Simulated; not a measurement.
CH$_{5}$GaS: molecular dynamics (part 1 of 2)

CH$_{5}$GaS, computed with RKS PBE-d3bjatm/def2-SVP.

The geometry comes from this level: PBE0-D4/def2-TZVP. Figures and captions count atoms from 1; the log counts them from 0 in places.

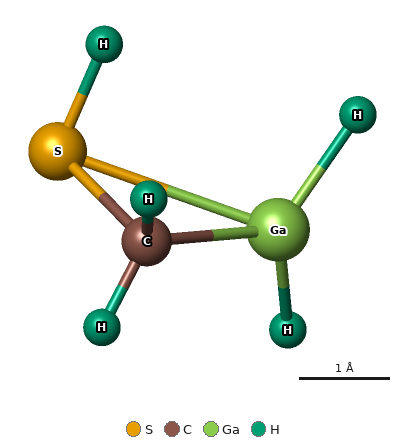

**Figure 1.** The starting structure (ball-and-stick view, seen at a tilt). Sticks mark near contacts. Bond lengths as drawn: C–Ga 1.97 Å, C–H 1.09 Å, C–S 1.84 Å, Ga–H 1.56 to 1.57 Å, Ga–S 2.62 Å and H–S 1.34 Å.

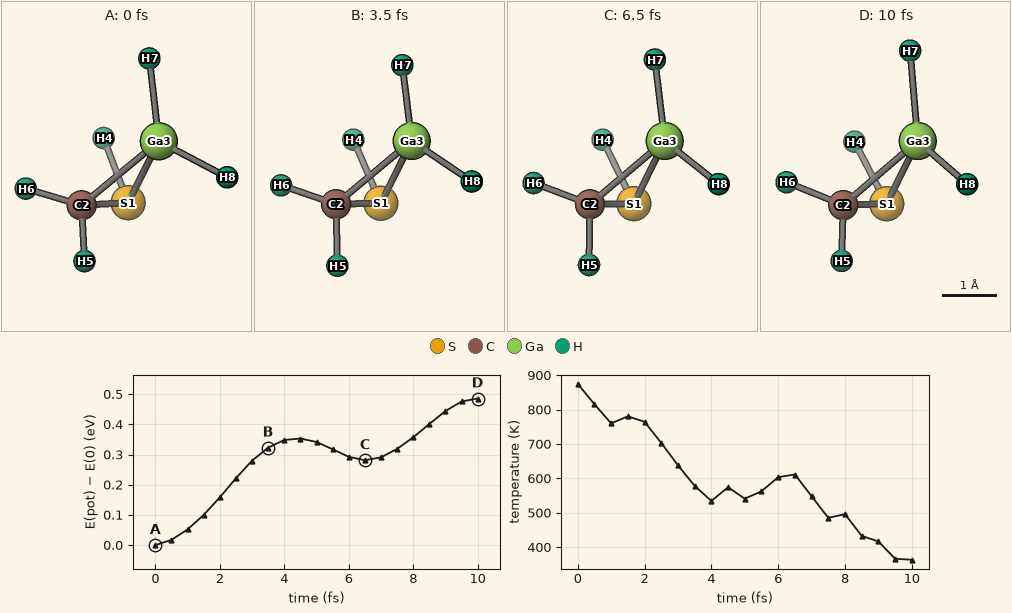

**Figure 2.** Frames of the molecular dynamics (ball-and-stick, seen at a tilt) above the curves, on which the letters mark them. The trajectory kept here has 21 frames over 10 fs. The temperature starts at 875 K, ranges from 363 to 875 K and averages 493 K over the second half. The potential energy ends 0.486 eV above its first value. After an unweighted best fit of the last frame on the first, the root-mean-square displacement is 0.20 Å, and H8 has moved furthest (0.34 Å).

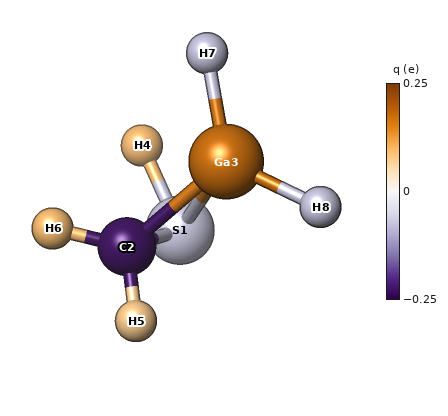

**Figure 3.** Mulliken charges, as the colour of each atom (ball-and-stick view, seen at a tilt; atoms are numbered from 1 in the order of the input). By element: S −0.07, C −0.23, Ga +0.17 and H −0.07 to +0.10 e.

These pictures come from the run below.

**Input file**
```yaml
crystal:
  periodic: [false, false, false]
  atoms:
    - {symbol: S, position_ang: [-1.384926, 0.593091, 0.562013]}
    - {symbol: C, position_ang: [0.379277, 0.868400, 0.111825]}
    - {symbol: Ga, position_ang: [0.523683, -1.093262, -0.053031]}
    - {symbol: H, position_ang: [-1.850265, 0.404559, -0.683861]}
    - {symbol: H, position_ang: [0.841960, 1.304964, 0.995067]}
    - {symbol: H, position_ang: [0.458149, 1.549743, -0.730403]}
    - {symbol: H, position_ang: [0.085142, -1.725840, -1.416669]}
    - {symbol: H, position_ang: [0.946990, -1.901646, 1.215059]}
basis:
  gaussian: {orbitals: def2-SVP}
hamiltonian: {xc: {name: PBE}, dispersion: d3bjatm}
md: {timestep: 0.5 fs, n_steps: 20, ensemble: nvt_langevin, temperature: 1000, initial_velocities: maxwell_boltzmann, friction: 0.01, seed: 266}
```

Run as:
```bash
dft run in.yaml --threads 2 --pin off --events-out ev --progress --plain --max-ram 4352MiB
```

**Output**
```
Functional definition: PBE
  name "PBE"
  cite "Perdew, Burke & Ernzerhof, Phys. Rev. Lett. 77, 3865 (1996) doi:10.1103/PhysRevLett.77.3865"
  parent pbe
  parameter kappa = 0.804
  parameter beta = 0.06672455060314922
  exchange = pbe_x(kappa = kappa, mu = beta*pi^2/3)
  correlation = pbe_c(beta = beta)
1008 factors; their error is unknown
mean field evaluation 1: about -64298.6248 eV, gradient 5.9e1 eV
mean field evaluation 2: about -64282.2843 eV, gradient 9.3e1 eV
mean field evaluation 4: about -64306.0347 eV, gradient 6.3e0 eV
mean field evaluation 8: about -64306.1050 eV, gradient 1.3e-1 eV
mean field evaluation 16: about -64306.0569 eV, gradient 9.6e-5 eV
mean field -64306.05687794 eV, -2363.2040020534 hartree, gradient 2.5e-5 eV, S^2 0.000000; 0 other end points of the search recorded, 0 dependent functions left out
the calculation of the forces begins
reference -64306.05691510 eV, -2363.2040034189 hartree; 29, 29 occupied and 60, 60 virtual orbitals, 1008 factors
md step     0: t =     0.00 fs  T =   875.0 K  F+E_penalty+E_count = -64306.21608558 eV  E_kin = 0.904820 eV  (26 SCF iters)
these checks for a lower state are left out or cut short: starts, cluster_reference, orbital_swaps, neighbouring_geometries, increment
1008 factors; their error is unknown
mean field -64306.03921721 eV, -2363.2033530336 hartree, gradient 9.4e-6 eV, S^2 0.000000; 0 other end points of the search recorded, 0 dependent functions left out
[... from here on the field's lines of each further geometry are left out, up to the last ...]
md step     1: t =     0.50 fs  T =   815.7 K  F+E_penalty+E_count = -64306.19865058 eV  E_kin = 0.843484 eV  (28 SCF iters)
md step     2: t =     1.00 fs  T =   760.0 K  F+E_penalty+E_count = -64306.16409537 eV  E_kin = 0.785886 eV  (28 SCF iters)
md step     3: t =     1.50 fs  T =   780.6 K  F+E_penalty+E_count = -64306.11595813 eV  E_kin = 0.807237 eV  (28 SCF iters)
md step     4: t =     2.00 fs  T =   764.5 K  F+E_penalty+E_count = -64306.05808451 eV  E_kin = 0.790522 eV  (28 SCF iters)
md step     5: t =     2.50 fs  T =   703.2 K  F+E_penalty+E_count = -64305.99454918 eV  E_kin = 0.727206 eV  (28 SCF iters)
md step     6: t =     3.00 fs  T =   638.1 K  F+E_penalty+E_count = -64305.93624838 eV  E_kin = 0.659802 eV  (28 SCF iters)
md step     7: t =     3.50 fs  T =   578.5 K  F+E_penalty+E_count = -64305.89318949 eV  E_kin = 0.598230 eV  (28 SCF iters)
md step     8: t =     4.00 fs  T =   534.4 K  F+E_penalty+E_count = -64305.86777113 eV  E_kin = 0.552593 eV  (28 SCF iters)
md step     9: t =     4.50 fs  T =   574.3 K  F+E_penalty+E_count = -64305.86307074 eV  E_kin = 0.593897 eV  (28 SCF iters)
md step    10: t =     5.00 fs  T =   541.0 K  F+E_penalty+E_count = -64305.87444490 eV  E_kin = 0.559459 eV  (27 SCF iters)
md step    11: t =     5.50 fs  T =   562.6 K  F+E_penalty+E_count = -64305.89867900 eV  E_kin = 0.581731 eV  (28 SCF iters)
md step    12: t =     6.00 fs  T =   603.7 K  F+E_penalty+E_count = -64305.92358178 eV  E_kin = 0.624261 eV  (28 SCF iters)
md step    13: t =     6.50 fs  T =   611.3 K  F+E_penalty+E_count = -64305.93503101 eV  E_kin = 0.632181 eV  (28 SCF iters)
md step    14: t =     7.00 fs  T =   548.2 K  F+E_penalty+E_count = -64305.92533742 eV  E_kin = 0.566869 eV  (27 SCF iters)
md step    15: t =     7.50 fs  T =   485.3 K  F+E_penalty+E_count = -64305.89750147 eV  E_kin = 0.501788 eV  (28 SCF iters)
md step    16: t =     8.00 fs  T =   496.0 K  F+E_penalty+E_count = -64305.85908078 eV  E_kin = 0.512889 eV  (30 SCF iters)
md step    17: t =     8.50 fs  T =   432.9 K  F+E_penalty+E_count = -64305.81488598 eV  E_kin = 0.447646 eV  (30 SCF iters)
md step    18: t =     9.00 fs  T =   416.7 K  F+E_penalty+E_count = -64305.77189822 eV  E_kin = 0.430903 eV  (26 SCF iters)
md step    19: t =     9.50 fs  T =   366.4 K  F+E_penalty+E_count = -64305.74035865 eV  E_kin = 0.378856 eV  (29 SCF iters)
the calculation of the forces begins
reference -64305.57377740 eV, -2363.1862484361 hartree; 29, 29 occupied and 60, 60 virtual orbitals, 1008 factors
1008 factors; their error is unknown
mean field evaluation 192: about -64305.5737 eV, gradient 1.7e-3 eV
mean field -64305.57373990 eV, -2363.1862470581 hartree, gradient 9.6e-6 eV, S^2 0.000000; 1 other end points of the search recorded, 0 dependent functions left out
the calculation of the forces begins
reference -64305.57377740 eV, -2363.1862484361 hartree; 29, 29 occupied and 60, 60 virtual orbitals, 1008 factors
md step    20: t =    10.00 fs  T =   363.4 K  F+E_penalty+E_count = -64305.73048265 eV  E_kin = 0.375733 eV  (27 SCF iters)
Total energy: -64305.73052014 eV, -2363.1920086256 hartree
Atom 0 at    -1.403911     0.625334     0.574518 Å, force    -0.720921    -0.190080    -0.763611 eV/Å
Atom 1 at     0.423602     0.811502     0.238862 Å, force    -0.949620     0.518186    -3.090957 eV/Å
Atom 2 at     0.531546    -1.092264    -0.086579 Å, force     0.566605    -0.930145    -0.886569 eV/Å
Atom 3 at    -1.849082     0.706036    -0.734590 Å, force     0.070872    -0.132909     0.482720 eV/Å
Atom 4 at     0.643767     1.310514     1.123702 Å, force     1.494271     0.945986     2.144567 eV/Å
Atom 5 at     0.600770     1.489894    -0.652932 Å, force    -0.264938    -0.257842     0.785430 eV/Å
Atom 6 at     0.176195    -1.729157    -1.615364 Å, force     0.115619     0.543670     1.244202 eV/Å
Atom 7 at     1.342062    -1.755215     1.088947 Å, force    -0.311887    -0.496867     0.084218 eV/Å
Dipole moment:    -0.086886     0.315440    -0.153365 e Å
```

**Trajectory as extended XYZ (Å, eV, eV/Å), 21 frames, from step=0 to step=20**
```
8
Properties=species:S:1:pos:R:3:forces:R:3 step=0 time_fs=0.0 energy=-64306.21609 temperature=875.0
S    -1.3849    0.5931    0.5620   -0.3057   0.0479   0.6379
C     0.3793    0.8684    0.1118    0.0237  -0.3139  -0.0930
Ga    0.5237   -1.0933   -0.0530    0.1597  -0.1519  -0.0315
H    -1.8503    0.4046   -0.6839   -0.1849  -0.0664  -0.4973
H     0.8420    1.3050    0.9951    0.2695   0.2247   0.4807
H     0.4581    1.5497   -0.7304    0.0847   0.3871  -0.4941
H     0.0851   -1.7258   -1.4167   -0.0691  -0.0540  -0.1382
H     0.9470   -1.9016    1.2151    0.0221  -0.0737   0.1355
8
Properties=species:S:1:pos:R:3:forces:R:3 step=1 time_fs=0.5 energy=-64306.19865 temperature=815.7
S    -1.3858    0.5955    0.5618   -0.3229   0.0138   0.6677
C     0.3806    0.8619    0.1177    0.1064  -0.2055   0.3646
Ga    0.5235   -1.0937   -0.0546    0.3067  -0.0317   0.3315
H    -1.8457    0.4194   -0.6844   -0.2386  -0.0813  -0.5734
H     0.8219    1.3110    1.0166    0.2243   0.0834   0.1895
H     0.4625    1.5381   -0.7210    0.1074   0.5443  -0.6423
H     0.1019   -1.7102   -1.3987   -0.1908  -0.2208  -0.4929
H     0.9696   -1.8910    1.2107    0.0076  -0.1022   0.1553
8
Properties=species:S:1:pos:R:3:forces:R:3 step=2 time_fs=1.0 energy=-64306.16410 temperature=760.0
S    -1.3865    0.5977    0.5619   -0.3392  -0.0184   0.6770
C     0.3823    0.8561    0.1234    0.1891  -0.0545   0.8034
Ga    0.5232   -1.0939   -0.0561    0.4565   0.1015   0.7214
H    -1.8423    0.4357   -0.6853   -0.2818  -0.0915  -0.6298
H     0.8037    1.3181    1.0379    0.1771  -0.0735  -0.1207
H     0.4687    1.5280   -0.7130    0.1207   0.6670  -0.7502
H     0.1183   -1.6942   -1.3818   -0.3164  -0.3983  -0.8771
H     0.9911   -1.8796    1.2065   -0.0059  -0.1323   0.1760
8
Properties=species:S:1:pos:R:3:forces:R:3 step=3 time_fs=1.5 energy=-64306.11596 temperature=780.6
S    -1.3871    0.5999    0.5624   -0.3718  -0.0547   0.6268
C     0.3841    0.8505    0.1293    0.2619   0.1598   1.1668
Ga    0.5230   -1.0939   -0.0576    0.6012   0.2402   1.1203
H    -1.8405    0.4535   -0.6874   -0.3025  -0.0937  -0.6294
H     0.7854    1.3262    1.0594    0.1450  -0.2356  -0.4299
H     0.4764    1.5198   -0.7066    0.1220   0.7293  -0.7818
H     0.1332   -1.6784   -1.3667   -0.4395  -0.5770  -1.2738
H     1.0117   -1.8667    1.2024   -0.0163  -0.1682   0.2010
8
Properties=species:S:1:pos:R:3:forces:R:3 step=4 time_fs=2.0 energy=-64306.05808 temperature=764.5
S    -1.3876    0.6022    0.5632   -0.4248  -0.0968   0.5161
C     0.3861    0.8452    0.1356    0.3079   0.4021   1.4430
Ga    0.5230   -1.0939   -0.0595    0.7306   0.3749   1.4963
H    -1.8404    0.4715   -0.6910   -0.2991  -0.0897  -0.5686
H     0.7663    1.3344    1.0802    0.1420  -0.3867  -0.7084
H     0.4846    1.5125   -0.7014    0.1170   0.7512  -0.7606
H     0.1470   -1.6644   -1.3544   -0.5517  -0.7422  -1.6525
H     1.0319   -1.8524    1.1978   -0.0220  -0.2128   0.2347
8
Properties=species:S:1:pos:R:3:forces:R:3 step=5 time_fs=2.5 energy=-64305.99455 temperature=703.2
S    -1.3882    0.6045    0.5642   -0.4859  -0.1384   0.3558
C     0.3884    0.8400    0.1419    0.3179   0.6107   1.6862
Ga    0.5233   -1.0938   -0.0615    0.8373   0.4921   1.8197
H    -1.8413    0.4886   -0.6959   -0.2754  -0.0823  -0.4587
H     0.7477    1.3421    1.0993    0.1632  -0.5190  -0.9420
H     0.4935    1.5042   -0.6965    0.1110   0.7845  -0.7525
H     0.1609   -1.6518   -1.3460   -0.6457  -0.8827  -1.9876
H     1.0513   -1.8380    1.1920   -0.0225  -0.2650   0.2791
```

The run behind this (8 atoms in its input) took 26 s on 2 threads of Arm Neoverse V2. The host was shared, and the program was a development build.
